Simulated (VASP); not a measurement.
# How the atoms of TiO₂ vibrate

Rutile (TiO₂), tetragonal, space group P4₂/mnm (No. 136). The arrows show how the atoms move in two of the vibrations at the zone centre; half a period later all arrows turn round. Modes computed with LDA+U in VASP (6 × 6 × 8 k-points), at the computed lattice constants.

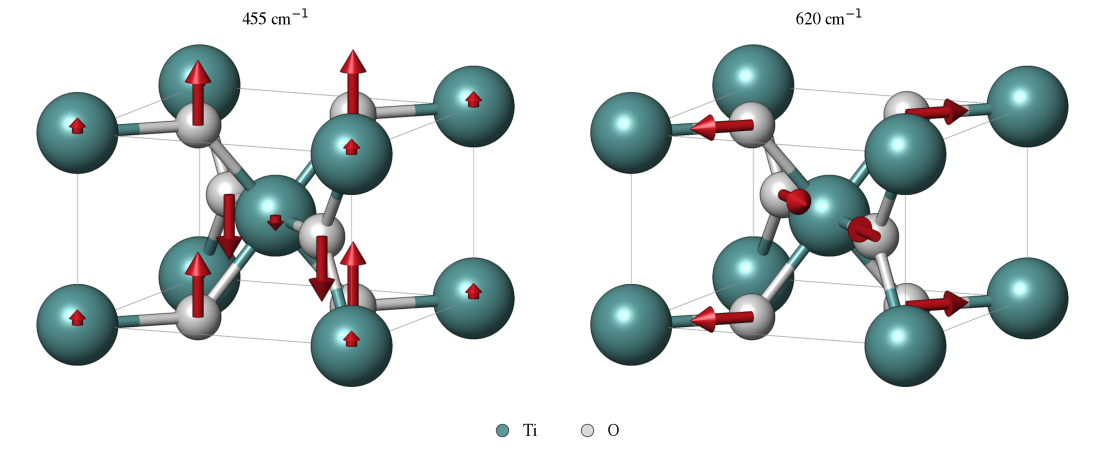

- The mode at 455 cm⁻¹: O has 92 % of the kinetic energy.
- The mode at 620 cm⁻¹: the Ti atoms stay at rest and the O atoms move.

The lowest polar modes of TiO₂ at the zone centre depend strongly on volume, functional and k-points, so their values here are no measure of the real ones.

Measured cost: 55 s on 8 MPI ranks of Intel Xeon 6975P-C (Granite Rapids), shared host (VASP, finite displacements, LDA+U, TiO2, 6 atoms, k-mesh 6×6×8, cutoff 520 eV).
